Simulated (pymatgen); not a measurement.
# K₂TiCl₆: X-ray and neutron lines compared

K₂TiCl₆ (space group Fm3̄m, No. 225); a = 9.792 Å. The two patterns below are simulations from the same structure, for Co Kα radiation (1.7903 Å) and neutrons of 1.909 Å (without magnetic scattering). The axis d doesn’t depend on the wavelength, so lines of the same planes stand at the same place.

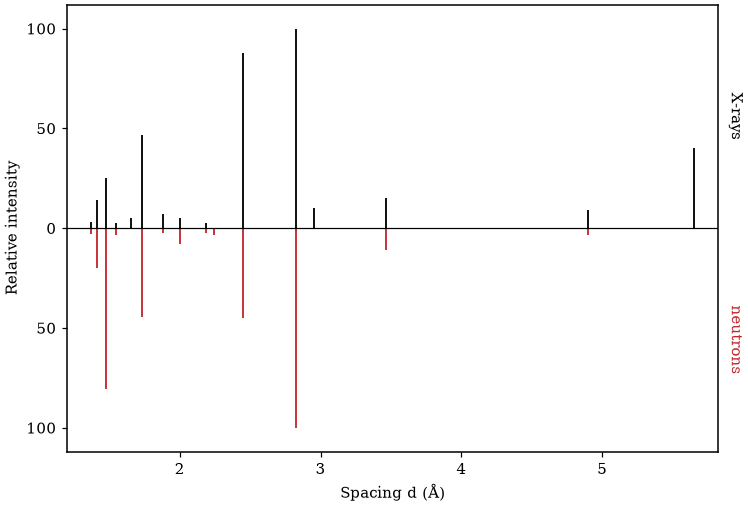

(222), at d = 2.827 Å, is the strongest line with both in the range shown. (622) goes from 25 % with X-rays to 80 % with neutrons. (400) goes from 88 % with X-rays to 45 % with neutrons. X-rays scatter from electrons, so Ti with 22 of them outweighs Cl with 17, and the atoms' scattering falls off towards small d. Neutrons scatter from nuclei, without such a fall-off, and with scattering lengths that have nothing to do with the number of electrons: −3.4 fm for Ti, 3.7 fm for K and 9.6 fm for Cl. The negative sign of Ti means a phase opposite to that of the other nuclei. The X-ray pattern was computed with B factors of 0.8 to 1.2 Å², the neutron pattern with B factors of 0.9 to 1.2 Å². Both patterns are scaled to their strongest line in the range shown; lines under about 2 % are missing.

Wall times of the underlying runs (pymatgen, K2TiCl6), all on 1 thread of Arm Neoverse V1, shared host:

| run | wall time |
| --- | --- |
| X-ray powder pattern | 2 s |
| neutron powder pattern | 1.6 s |
